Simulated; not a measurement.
# Lu₂CdSe₄: crystal structure

Lu₂CdSe₄ in the cubic space group Fd3̄m, a = 11.451 Å. This is the relaxed structure, by PBEsol.

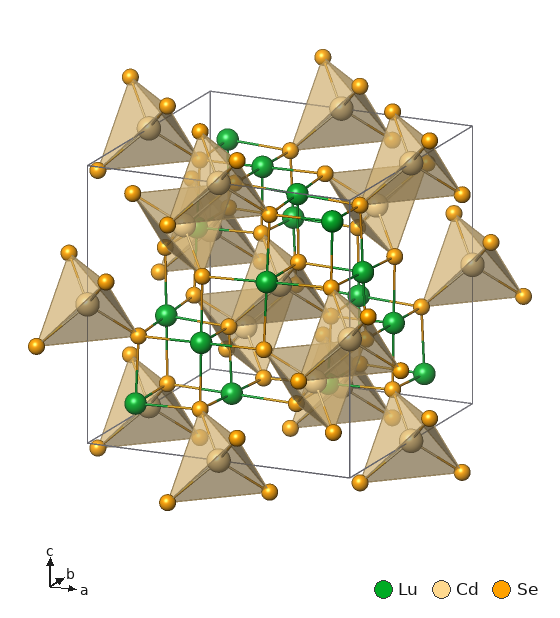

The Cd atoms sit inside the shaded polyhedra. Thin lines mark the conventional cell. Atoms beyond the cell are drawn where they complete the neighbours of those inside.

Around each Lu lie six Se, at the corners of an octahedron, 2.78 Å away. Around each Cd lie four Se, at the corners of a regular tetrahedron, 2.63 Å away. The LuSe₆ octahedra share edges with one another. No two CdSe₄ tetrahedra have an atom in common. Each Se is bound to one Cd and three Lu. The bonds link all atoms into one three-dimensional net.

With 8 formula units in a cell of 1501.6 Å³ the density is 6.89 g/cm³. Whether Lu₂CdSe₄ takes this structure at room conditions isn't tested here.

Run time: 63 s on 4 threads of Arm Neoverse V1, shared host (cell relaxation, PBEsol, Lu2CdSe4, 14 atoms, k-mesh 4×4×4, cutoff 420 eV).
